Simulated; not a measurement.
## BN (F-43m): optical mode 2 T2, moving along [001] against strain, fitted and tested on a withheld row

System: BN (F-43m), 1 B and 1 N in the cell. From the study “BN (F-43m) under uniaxial strain along [110]”.

Method: DFT LDA, scalar-relativistic, plane waves, PAW; PAW set soft_1. Settings shared by all rows: cutoff 420 eV. These are harmonic frequencies at zero temperature: anharmonic shifts, linewidths and thermal expansion are left out. The PAW files were made for PBE; the program adapts parts of them to the functional of the run, but their partial waves stay those of PBE, an approximation that was not tested in this session. Only the zone centre was solved, so an instability at another wavevector cannot show here.

Without the LO-TO term; optical modes are counted from below at rest and tracked from member to member by their patterns, and modes that stay within 0.3 cm⁻¹ of each other stand once; labels, where given, are those at rest; the edges not held and the atoms are relaxed in each cell.

Results; the value marked ? is withheld:

```tsv
strain (%)	optical mode 2 T2, moving along [001] (cm⁻¹)
-4	1099.57
-3	1090.87
-2	1082.50
-1	1074.46
0	?
1	1059.34
2	1052.23
3	1045.39
4	1038.78
```

Q: Choose a law, fit it, and give the withheld optical mode 2 T2, moving along [001] (strain = 0 %).

**Law.** A mode that keeps its pattern shifts smoothly with strain, linearly at first; a cubic holds the slope and its change. In symbols, ω = c0 + c1 x + c2 x² + c3 x³, x in %, with optical mode 2 T2, moving along [001] in cm⁻¹.

**Fit.** Least squares on 8 rows gives c0 = 1066.76, c1 = -7.5568, c2 = 0.15159 and c3 = -0.0026178.

```tsv
strain (%)	computed	fit	computed − fit
-4	1099.57	1099.580	-0.010
-3	1090.87	1090.865	0.005
-2	1082.50	1082.501	-0.001
-1	1074.46	1074.471	-0.011
1	1059.34	1059.352	-0.012
2	1052.23	1052.232	-0.002
3	1045.39	1045.383	0.007
4	1038.78	1038.791	-0.011
```

At zero strain the mode shifts by -7.56 cm⁻¹, or -0.708 %, for each percent of strain.

**Prediction.** At strain = 0 % the law predicts 1066.760 cm⁻¹. The computed value is 1066.73 cm⁻¹, 0.030 below the prediction (under 0.1 % of it). The row lies between fitted rows, so this is an interpolation. The miss is 3.6 times the rms residual of the fit, 0.008.

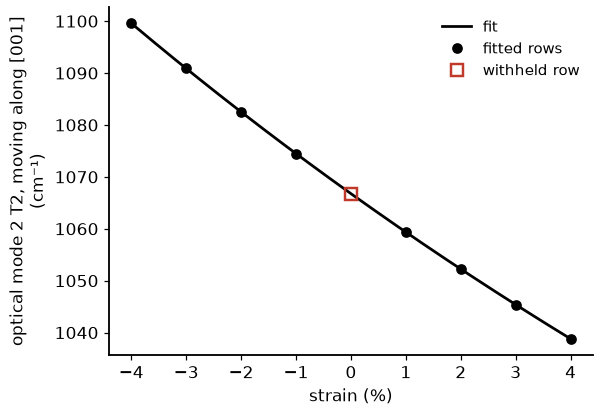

The rows, the fitted law and the withheld row.

Measured cost of this study's runs, whether or not they are used above (LDA, BN, 2 atoms, cutoff 420 eV), all on 4 threads of Arm Neoverse V1, shared host:

| run | k-mesh | runs | wall time |
| --- | --- | --- | --- |
| cell relaxation | 10×10×10 | 1 | 1.3 s |
| cell relaxation | 12×12×12 | 10 | 0.9 to 9.6 s each |
| DFPT phonons | 12×12×12 | 9 | 4 to 19 s each |

[Logs are printed without paths, hosts, clocks, repeated set-up lines and the standing remarks that a program may print on its own settings, such as how far it seeks lower states.]

[Hosts, paths, dates, database ids (printed as entryN), source tags and the programs' standing remarks are cut or masked in the printed files.]
